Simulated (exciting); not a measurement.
## A series of single points on AlFe

System: AlFe (Pm-3m, 2 atoms in the cell).
Method: Kohn-Sham DFT of a periodic cell, PBE, all-electron LAPW+lo, shipped species files, spin-polarised (exciting sodium).

The 7 runs differ only in the geometry, by an even scaling of the cell at fixed fractional positions. The structure derives from an entry of the Crystallography Open Database.

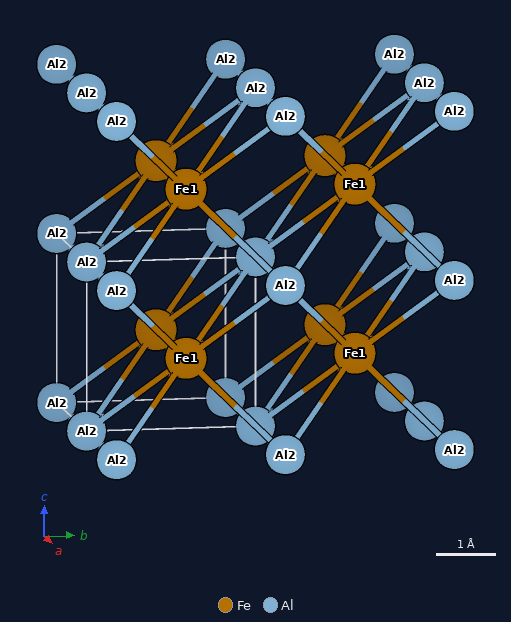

Figure 1. The structure of run 4 (ball-and-stick view of the cell of the calculation, repeated 2 × 2 × 2, seen slightly off an axis; atoms are numbered from 1 in the order of the input). An atom can appear more than once, as a periodic image.

### Input of run 4
```
<input>
  <title>AlFe</title>
  <structure speciespath="./" tshift="false">
    <crystal scale="1">
      <basevect>5.499103022661 0.000000000000 0.000000000000</basevect>
      <basevect>0.000000000000 5.499103022661 0.000000000000</basevect>
      <basevect>0.000000000000 0.000000000000 5.499103022661</basevect>
    </crystal>
    <species speciesfile="Fe.xml" rmt="2">
      <atom coord="0.500000000000 0.500000000000 0.500000000000" bfcmt="0 0 -8"/>
    </species>
    <species speciesfile="Al.xml" rmt="2">
      <atom coord="0.000000000000 0.000000000000 0.000000000000" bfcmt="0 0 0"/>
    </species>
  </structure>
  <groundstate do="fromscratch" ngridk="9 9 9" rgkmax="9" gmaxvr="14" lmaxapw="10" lmaxmat="10" lmaxvr="8" xctype="GGA_PBE" stype="Fermi Dirac" swidth="0.00183747" nempty="24" ValenceRelativity="iora*" epsengy="1e-05" epspot="1e-05" maxscl="90" tforce="true" outputlevel="normal">
    <spin reducebf="0.5"/>
  </groundstate>
  <properties>
    <chargedensityplot>
      <plot3d>
        <box grid="15 15 15">
          <origin coord="0 0 0"/>
          <point coord="1 0 0"/>
          <point coord="0 1 0"/>
          <point coord="0 0 1"/>
        </box>
      </plot3d>
    </chargedensityplot>
    <elfplot>
      <plot3d>
        <box grid="15 15 15">
          <origin coord="0 0 0"/>
          <point coord="1 0 0"/>
          <point coord="0 1 0"/>
          <point coord="0 0 1"/>
        </box>
      </plot3d>
    </elfplot>
    <exccplot>
      <plot3d>
        <box grid="15 15 15">
          <origin coord="0 0 0"/>
          <point coord="1 0 0"/>
          <point coord="0 1 0"/>
          <point coord="0 0 1"/>
        </box>
      </plot3d>
    </exccplot>
  </properties>
</input>
```

Command:
```bash
OMP_NUM_THREADS=1 exciting_smp
```

Run 2 has the same physical settings and fractional positions; its lattice vectors (Å) are:
```
   2.870671    0.000000    0.000000
   0.000000    2.870671    0.000000
   0.000000    0.000000    2.870671
```

### Results, with one run withheld

```tsv
run	volume per atom (Å³)	free energy per atom, from the lowest run given (meV)
1	11.582	1.95
2	11.828	?
3	12.075	0.00
4	12.321	7.14
5	12.568	18.73
6	12.814	34.32
7	13.060	53.68
```

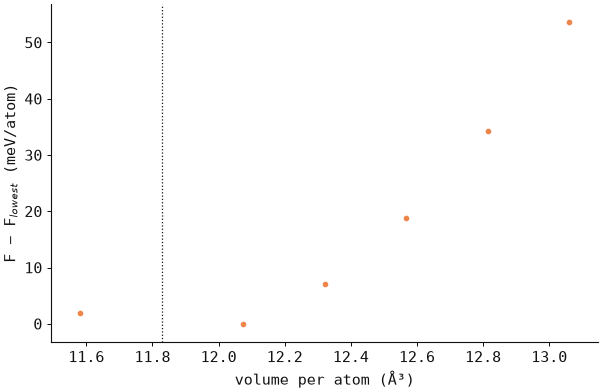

Figure 2. Free energy per atom of the runs given; the dotted line marks run 2.

Fit the runs given and predict run 2.

A cubic polynomial in V^(−2/3) (the Birch–Murnaghan form), fitted to the 6 runs given, misses them by at most 0.06 meV per atom. With x = V^(−2/3) − 0.18679 Å⁻², it reads F = 9.7644 − 4284.7 x + 3.8924e+05 x² + 5.4005e+05 x³ (meV per atom). At run 2 it gives −1.88 meV per atom, and the run itself gives −1.81. The fit has its minimum at 11.865 Å³ per atom, where V d²F/dV² gives 177 GPa: the bulk modulus at this level, since symmetry fixes the shape and the positions.

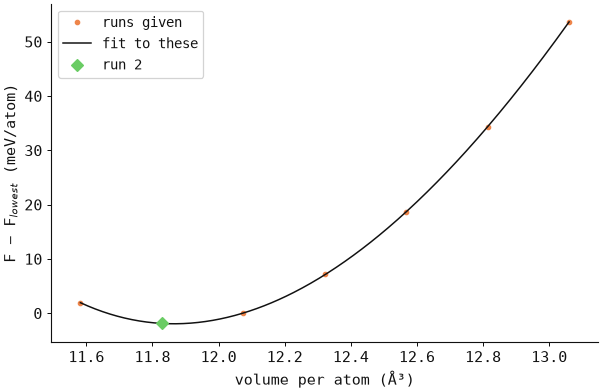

Figure 3. The fit and the withheld run.

### Some lines of the output (run 2)
```
[...]
 Fermi energy                               :         0.35836190
 DOS at Fermi energy (states/Ha/cell)       :        58.46772398
 Absolute change in total energy   (target) :  0.233841E-04  ( 0.100000E-04)
 Total energy                               :     -1515.65078424
 Fermi energy                               :         0.35836044
 DOS at Fermi energy (states/Ha/cell)       :        58.46563353
 Absolute change in total energy   (target) :  0.571030E-05  ( 0.100000E-04)
 Total energy                               :     -1515.65077772
 Fermi energy                               :         0.35835963
 DOS at Fermi energy (states/Ha/cell)       :        58.46437413
 Absolute change in total energy   (target) :  0.651952E-05  ( 0.100000E-04)
 Total energy                               :     -1515.65076900
 Fermi energy                               :         0.35835949
 DOS at Fermi energy (states/Ha/cell)       :        58.46428038
```

Notes: Points of doubt noted for this run: forces with spin.

Wall time of the runs with 2 atoms in the input: PBE equation of state (6 runs), 92 s to 2 min each; PBE single point, 2.2 min. They ran on one thread of Intel Xeon Platinum 8375C (Ice Lake). Each time covers all that its run computed. The hosts were shared with other jobs, which can slow a run.
